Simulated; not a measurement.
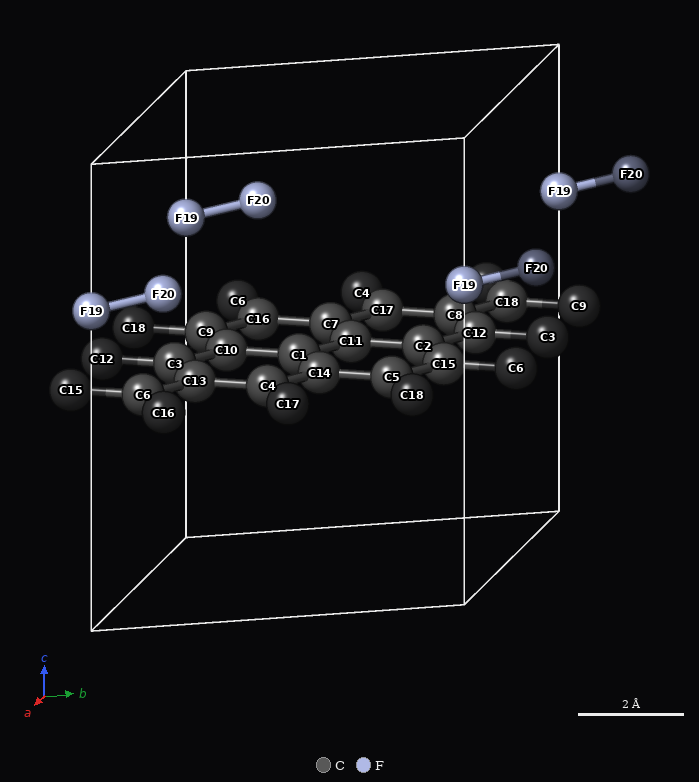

Fig. 1: The starting structure (ball-and-stick view of the cell of the calculation, with the vacuum cut short, seen slightly off an axis; neighbours outside the cell are drawn fainter; atoms are numbered from 1 in the order of the input). An atom can appear more than once, as a periodic image. Near neighbours in the periodic cell (some may lie outside the picture): C has 3 C at 1.42 Å; F has 1 F at 1.42 Å.

Geometry relaxation of C9F (part 1 of 3)

The run: geometry relaxation of C9F (slab, 20 atoms in the cell). Method and program: DFT PBE+D3(BJ), scalar-relativistic, plane waves, PAW, no spin polarisation.

The structure derives from an entry of the Crystallography Open Database. The input holds or restrains some coordinates. Forces given for the steps count only the free coordinates. It belongs to a series of runs on one base structure; here: 1 F2 a cell, tilted, over a hollow C-C site. Figures and captions count atoms from 1; the log counts them from 0 in places.

### What the program printed
```
Engine: dft, aarch64-unknown-linux-gnu
Pseudopotentials: kind: paw
Pseudopotential: C, paw, valence charge 4, recommended cutoff 420 eV (normal), C.paw
Pseudopotential: F, paw, valence charge 7, recommended cutoff 420 eV (normal), F.paw
Functional definition: PBE
  parameter kappa = 0.804
  parameter beta = 0.06672455060314922
  exchange = pbe_x(kappa = kappa, mu = beta*pi^2/3)
  correlation = pbe_c(beta = beta)
Crystal: 20 atoms, lattice volume = 865.866 Å³
Basis set: ecut = 420 eV, 16957 PW (Γ), exchange–correlation on 100×100×250 points (8 copies of the dense FFT grid, shifted against one another)
Bands: 63, of which v1, the nominal top of the filled ones, is band 43 counted from 1 (42 counted from 0)
Symmetry: 1 space group operations
Space group: P1 (ITA 1), of the structure as read, at distance tolerance 9.5e-5 Å
k-points: 5 of 9 (time reversal used)
Non-local potential: C, projectors of the file, l = 0: 2, l = 1: 2, l = 2: 1
Non-local potential: F, projectors of the file, l = 0: 2, l = 1: 2, l = 2: 1
PAW form: soft (Blöchl's): semilocal exchange-correlation on the pseudo side does not see the compensation charge
PAW one-centre angular grid: C, 110 points (default); XC on 64 Gauss nodes
PAW one-centre angular grid: F, 110 points (default); XC on 64 Gauss nodes
Initial density: superposition of atomic densities (neutral atoms: chi_scale 0, normalization atom), corrected by the library's trained network
Initial wavefunctions: pseudopotential atomic-orbital guess
Functional: x = pbe(κ = 0.804, μ = 0.2195149727645171), c = pbe(β = 0.06672455060314922)
SCF iter   1: F=—  HF=-6128.521814 eV  |F-HF|=—  |Δ(HF+E_count)|=         —  Δρ=4.99e-3  dr2=2.48e-1  ethr=1.77e-3  p=-0.242 e·Å  D=-5.06e-2 V/Å  ΔV_dip=0.93 eV  dr2_dipole=1.41e-2  V_vac-E_F(+/−)=5.20/4.28 eV  ⟨swp⟩=12.2  Hψ=2128  notcnv=0  defer=44
efield: sawtooth ramp at fractional position 0.9775 (placed from the atoms, in the widest stretch of the axis that holds none; the zero of the levels goes with the place), width 0.0400; the density the first Hamiltonian is built on has a dipole p = -0.242 e·Å; the dipole correction subtracts the counter field D = -5.06e-2 V/Å, which shifts the + side's vacuum level by +0.93 eV against the − side's; the planar-averaged density in the ramp window peaks in size at 2.0e-5 e/Å³
preconditioner: auto → LDOS  [insulator: Δε(μ)=0.055 eV  Ē_g=14.078 eV  σ=0.050 eV  W_gap=0.55  n_scr=94 (ndim 8)  ℏωp=11.6 eV  f_vac=0.755  D(μ)=5.07/eV (n_scr^D=10)  ε∞_Penn≈1.7  β→1.0]
SCF iter   2: F=—  HF=-6128.482592 eV  |F-HF|=—  |Δ(HF+E_count)|=   3.92e-2  Δρ=4.33e-3  dr2=1.46e-1  ethr=2.89e-4  p=-0.181 e·Å  D=-3.78e-2 V/Å  ΔV_dip=0.69 eV  dr2_dipole=7.30e-3  V_vac-E_F(+/−)=5.00/4.31 eV  ⟨swp⟩=5.8  Hψ=658  notcnv=0  defer=57
SCF iter   3: F=—  HF=-6128.507715 eV  |F-HF|=—  |Δ(HF+E_count)|=   2.51e-2  Δρ=9.34e-4  dr2=7.74e-3  ethr=1.70e-4  p=-0.197 e·Å  D=-4.12e-2 V/Å  ΔV_dip=0.75 eV  dr2_dipole=2.53e-4  V_vac-E_F(+/−)=4.98/4.23 eV  ⟨swp⟩=3.6  Hψ=321  notcnv=0  defer=57
SCF iter   4: F=—  HF=-6128.507148 eV  |F-HF|=—  |Δ(HF+E_count)|=   5.67e-4  Δρ=7.09e-4  dr2=3.27e-3  ethr=9.00e-6  p=-0.191 e·Å  D=-3.98e-2 V/Å  ΔV_dip=0.73 eV  dr2_dipole=5.26e-5  V_vac-E_F(+/−)=4.97/4.25 eV  ⟨swp⟩=2.0  Hψ=478  notcnv=0  defer=57
SCF iter   5: F=—  HF=-6128.507319 eV  |F-HF|=—  |Δ(HF+E_count)|=   1.71e-4  Δρ=5.81e-4  dr2=1.97e-3  ethr=3.80e-6  p=-0.190 e·Å  D=-3.97e-2 V/Å  ΔV_dip=0.73 eV  dr2_dipole=4.70e-6  V_vac-E_F(+/−)=4.97/4.24 eV  ⟨swp⟩=1.0  Hψ=258  notcnv=0  defer=57
SCF iter   6: F=—  HF=-6128.507662 eV  |F-HF|=—  |Δ(HF+E_count)|=   3.42e-4  Δρ=5.13e-4  dr2=1.57e-3  ethr=2.29e-6  p=-0.189 e·Å  D=-3.96e-2 V/Å  ΔV_dip=0.72 eV  dr2_dipole=1.49e-6  V_vac-E_F(+/−)=4.96/4.24 eV  ⟨swp⟩=1.0  Hψ=258  notcnv=0  defer=57
SCF iter   7: F=—  HF=-6128.508289 eV  |F-HF|=—  |Δ(HF+E_count)|=   6.27e-4  Δρ=3.76e-4  dr2=8.79e-4  ethr=1.82e-6  p=-0.188 e·Å  D=-3.93e-2 V/Å  ΔV_dip=0.72 eV  dr2_dipole=6.42e-6  V_vac-E_F(+/−)=4.96/4.24 eV  ⟨swp⟩=1.4  Hψ=260  notcnv=0  defer=57
SCF iter   8: F=—  HF=-6128.509041 eV  |F-HF|=—  |Δ(HF+E_count)|=   7.53e-4  Δρ=1.88e-4  dr2=2.28e-4  ethr=1.02e-6  p=-0.188 e·Å  D=-3.94e-2 V/Å  ΔV_dip=0.72 eV  dr2_dipole=8.91e-8  V_vac-E_F(+/−)=4.96/4.24 eV  ⟨swp⟩=2.8  Hψ=469  notcnv=0  defer=57
SCF iter   9: F=—  HF=-6128.509351 eV  |F-HF|=—  |Δ(HF+E_count)|=   3.10e-4  Δρ=7.95e-5  dr2=4.46e-5  ethr=2.66e-7  p=-0.189 e·Å  D=-3.96e-2 V/Å  ΔV_dip=0.72 eV  dr2_dipole=1.03e-6  V_vac-E_F(+/−)=4.97/4.24 eV  ⟨swp⟩=2.8  Hψ=571  notcnv=0  defer=57
SCF iter  10: F=-6128.509372 eV  HF=-6128.509366 eV  |F-HF|=6.16e-6  |Δ(HF+E_count)|=   1.49e-5  Δρ=2.18e-5  dr2=5.11e-6  ethr=4.65e-8  p=-0.190 e·Å  D=-3.96e-2 V/Å  ΔV_dip=0.72 eV  dr2_dipole=2.68e-7  V_vac-E_F(+/−)=4.97/4.24 eV  ⟨swp⟩=37.2  Hψ=3782  notcnv=0
SCF 1 converged in 10 iterations: F = -6128.509372 eV  dr2 = 5.11e-6
  greatest PAW one-centre occupation: 0.943 electrons in one spin orbital (limit 2), on the F atom at site 18 (counted from 0), in its partial waves of l = 0
relax step   1: F+E_penalty+E_count = -6128.50937208 eV  Δ(F+E_penalty+E_count) = +0.000e0 eV  max|allowed force component| = 3.785e0 eV/Å  Δτ_max = 0.0000 Å  (10 SCF iters, dr2 threshold 4.00e-5 eV, accepted)
Initial density: handed on by an earlier stage of this run
Initial wavefunctions: those handed on with the density
iter 1 solved again at ethr=8.71e-4 eV; its pass at ethr=3.10e-3 eV (dr2=7.49e-1 eV) is discarded
SCF iter   1: F=—  HF=-6129.408076 eV  |F-HF|=—  |Δ(HF+E_count)|=         —  Δρ=1.96e-2  dr2=7.49e-1  ethr=8.71e-4  p=-0.190 e·Å  D=-3.96e-2 V/Å  ΔV_dip=0.72 eV  dr2_dipole=2.12e-2  V_vac-E_F(+/−)=5.48/4.76 eV  ⟨swp⟩=1.0  Hψ=1225  notcnv=0  defer=49
efield: sawtooth ramp at fractional position 0.9775 (handed on by an earlier solve), width 0.0400; the density the first Hamiltonian is built on has a dipole p = -0.190 e·Å; the dipole correction subtracts the counter field D = -3.96e-2 V/Å, which shifts the + side's vacuum level by +0.72 eV against the − side's; the planar-averaged density in the ramp window peaks in size at 1.7e-6 e/Å³
preconditioner: auto → LDOS  [insulator: Δε(μ)=0.059 eV  Ē_g=13.822 eV  σ=0.050 eV  W_gap=0.59  n_scr=94 (ndim 8)  ℏωp=11.6 eV  f_vac=0.755  D(μ)=12.84/eV (n_scr^D=50)  ε∞_Penn≈1.7  β→1.0]
SCF iter   2: F=—  HF=-6129.462514 eV  |F-HF|=—  |Δ(HF+E_count)|=   5.44e-2  Δρ=5.19e-3  dr2=2.55e-1  ethr=8.71e-4  p=-0.255 e·Å  D=-5.33e-2 V/Å  ΔV_dip=0.97 eV  dr2_dipole=2.46e-2  V_vac-E_F(+/−)=5.59/4.62 eV  ⟨swp⟩=2.0  Hψ=498  notcnv=0  defer=49
SCF iter   3: F=—  HF=-6129.438413 eV  |F-HF|=—  |Δ(HF+E_count)|=   2.41e-2  Δρ=3.01e-3  dr2=1.00e-1  ethr=2.96e-4  p=-0.378 e·Å  D=-7.90e-2 V/Å  ΔV_dip=1.44 eV  dr2_dipole=5.44e-4  V_vac-E_F(+/−)=5.67/4.22 eV  ⟨swp⟩=2.8  Hψ=548  notcnv=0  defer=66
SCF iter   4: F=—  HF=-6129.430067 eV  |F-HF|=—  |Δ(HF+E_count)|=   8.35e-3  Δρ=1.88e-3  dr2=1.94e-2  ethr=1.17e-4  p=-0.344 e·Å  D=-7.18e-2 V/Å  ΔV_dip=1.31 eV  dr2_dipole=1.73e-4  V_vac-E_F(+/−)=5.61/4.30 eV  ⟨swp⟩=2.0  Hψ=419  notcnv=0  defer=66
SCF iter   5: F=—  HF=-6129.437791 eV  |F-HF|=—  |Δ(HF+E_count)|=   7.72e-3  Δρ=1.49e-3  dr2=1.37e-2  ethr=2.26e-5  p=-0.345 e·Å  D=-7.22e-2 V/Å  ΔV_dip=1.32 eV  dr2_dipole=1.05e-4  V_vac-E_F(+/−)=5.60/4.29 eV  ⟨swp⟩=2.0  Hψ=486  notcnv=0  defer=66
SCF iter   6: F=—  HF=-6129.440091 eV  |F-HF|=—  |Δ(HF+E_count)|=   2.30e-3  Δρ=1.40e-3  dr2=1.29e-2  ethr=1.59e-5  p=-0.352 e·Å  D=-7.36e-2 V/Å  ΔV_dip=1.35 eV  dr2_dipole=2.21e-4  V_vac-E_F(+/−)=5.60/4.25 eV  ⟨swp⟩=1.8  Hψ=255  notcnv=0  defer=66
SCF iter   7: F=—  HF=-6129.440317 eV  |F-HF|=—  |Δ(HF+E_count)|=   2.27e-4  Δρ=1.28e-3  dr2=1.00e-2  ethr=1.50e-5  p=-0.350 e·Å  D=-7.31e-2 V/Å  ΔV_dip=1.34 eV  dr2_dipole=1.65e-5  V_vac-E_F(+/−)=5.60/4.26 eV  ⟨swp⟩=1.0  Hψ=249  notcnv=0  defer=66
SCF iter   8: F=—  HF=-6129.440012 eV  |F-HF|=—  |Δ(HF+E_count)|=   3.06e-4  Δρ=1.27e-3  dr2=1.04e-2  ethr=1.16e-5  p=-0.349 e·Å  D=-7.29e-2 V/Å  ΔV_dip=1.33 eV  dr2_dipole=1.74e-4  V_vac-E_F(+/−)=5.59/4.26 eV  ⟨swp⟩=1.8  Hψ=255  notcnv=0  defer=66
SCF iter   9: F=—  HF=-6129.444057 eV  |F-HF|=—  |Δ(HF+E_count)|=   4.05e-3  Δρ=7.51e-4  dr2=3.71e-3  ethr=1.16e-5  p=-0.343 e·Å  D=-7.17e-2 V/Å  ΔV_dip=1.31 eV  dr2_dipole=2.03e-5  V_vac-E_F(+/−)=5.58/4.27 eV  ⟨swp⟩=1.8  Hψ=255  notcnv=0  defer=66
SCF iter  10: F=—  HF=-6129.446166 eV  |F-HF|=—  |Δ(HF+E_count)|=   2.11e-3  Δρ=4.04e-4  dr2=1.13e-3  ethr=4.32e-6  p=-0.343 e·Å  D=-7.17e-2 V/Å  ΔV_dip=1.31 eV  dr2_dipole=1.51e-5  V_vac-E_F(+/−)=5.57/4.26 eV  ⟨swp⟩=2.4  Hψ=460  notcnv=0  defer=66
SCF iter  11: F=—  HF=-6129.446792 eV  |F-HF|=—  |Δ(HF+E_count)|=   6.26e-4  Δρ=9.44e-5  dr2=6.62e-5  ethr=1.31e-6  p=-0.343 e·Å  D=-7.17e-2 V/Å  ΔV_dip=1.31 eV  dr2_dipole=3.73e-6  V_vac-E_F(+/−)=5.57/4.26 eV  ⟨swp⟩=2.6  Hψ=386  notcnv=0  defer=66
SCF iter  12: F=-6129.446882 eV  HF=-6129.446861 eV  |F-HF|=2.01e-5  |Δ(HF+E_count)|=   6.97e-5  Δρ=4.80e-5  dr2=1.87e-5  ethr=7.70e-8  p=-0.346 e·Å  D=-7.22e-2 V/Å  ΔV_dip=1.32 eV  dr2_dipole=1.34e-7  V_vac-E_F(+/−)=5.58/4.26 eV  ⟨swp⟩=28.6  Hψ=3747  notcnv=0
SCF 2 converged in 12 iterations: F = -6129.446882 eV  dr2 = 1.87e-5
  greatest PAW one-centre occupation: 0.940 electrons in one spin orbital (limit 2), on the F atom at site 18 (counted from 0), in its partial waves of l = 0
relax step   2: F+E_penalty+E_count = -6129.44688152 eV  Δ(F+E_penalty+E_count) = -9.375e-1 eV  max|allowed force component| = 2.313e0 eV/Å  Δτ_max = 0.1935 Å  (12 SCF iters, dr2 threshold 1.00e-4 eV, accepted)
[... from here on the SCF iterations and repeated set-up lines of each step are left out, up to the last step ...]
SCF 3 converged in 15 iterations: F = -6129.888291 eV  dr2 = 1.93e-6
relax step   3: F+E_penalty+E_count = -6129.88829113 eV  Δ(F+E_penalty+E_count) = -4.414e-1 eV  max|allowed force component| = 6.656e-1 eV/Å  Δτ_max = 0.1949 Å  (15 SCF iters, dr2 threshold 1.00e-4 eV, accepted)
SCF 4 converged in 12 iterations: F = -6129.999307 eV  dr2 = 3.63e-5
relax step   4: F+E_penalty+E_count = -6129.99930690 eV  Δ(F+E_penalty+E_count) = -1.110e-1 eV  max|allowed force component| = 1.832e-1 eV/Å  Δτ_max = 0.1929 Å  (12 SCF iters, dr2 threshold 3.67e-5 eV, accepted)
SCF 5 converged in 17 iterations: F = -6130.026616 eV  dr2 = 2.81e-8
relax step   5: F+E_penalty+E_count = -6130.02661579 eV  Δ(F+E_penalty+E_count) = -2.731e-2 eV  max|allowed force component| = 5.090e-2 eV/Å  Δτ_max = 0.2000 Å  (17 SCF iters, dr2 threshold 2.54e-6 eV, accepted)
SCF 6 converged in 17 iterations: F = -6130.029961 eV  dr2 = 9.52e-9
relax step   6: F+E_penalty+E_count = -6130.02996052 eV  Δ(F+E_penalty+E_count) = -3.345e-3 eV  max|allowed force component| = 3.136e-2 eV/Å  Δτ_max = 0.1004 Å  (17 SCF iters, accepted)
SCF 7 converged in 15 iterations: F = -6130.030695 eV  dr2 = 2.21e-8
relax step   7: F+E_penalty+E_count = -6130.03069502 eV  Δ(F+E_penalty+E_count) = -7.345e-4 eV  max|allowed force component| = 2.249e-2 eV/Å  Δτ_max = 0.0563 Å  (15 SCF iters, accepted)
SCF 8 converged in 17 iterations: F = -6130.031717 eV  dr2 = 3.51e-9
relax step   8: F+E_penalty+E_count = -6130.03171750 eV  Δ(F+E_penalty+E_count) = -1.022e-3 eV  max|allowed force component| = 1.579e-2 eV/Å  Δτ_max = 0.1232 Å  (17 SCF iters, accepted)
iter 1 solved again at ethr=5.53e-4 eV; its pass at ethr=3.10e-3 eV (dr2=4.75e-1 eV) is discarded
```

Time and hardware: the PBE+D3(BJ) relaxation behind this (20 atoms in its input) needed 4.8 min (wall time) on 2 threads of Arm Neoverse V1, with a peak memory of 1.1 GiB. Command: `dft run input.yaml --threads 2 --pin off --max-ram 6144MiB --backend cpu --events-out ev --progress --plain --runs-dir out`. The host was shared with other jobs. The program was a development build.
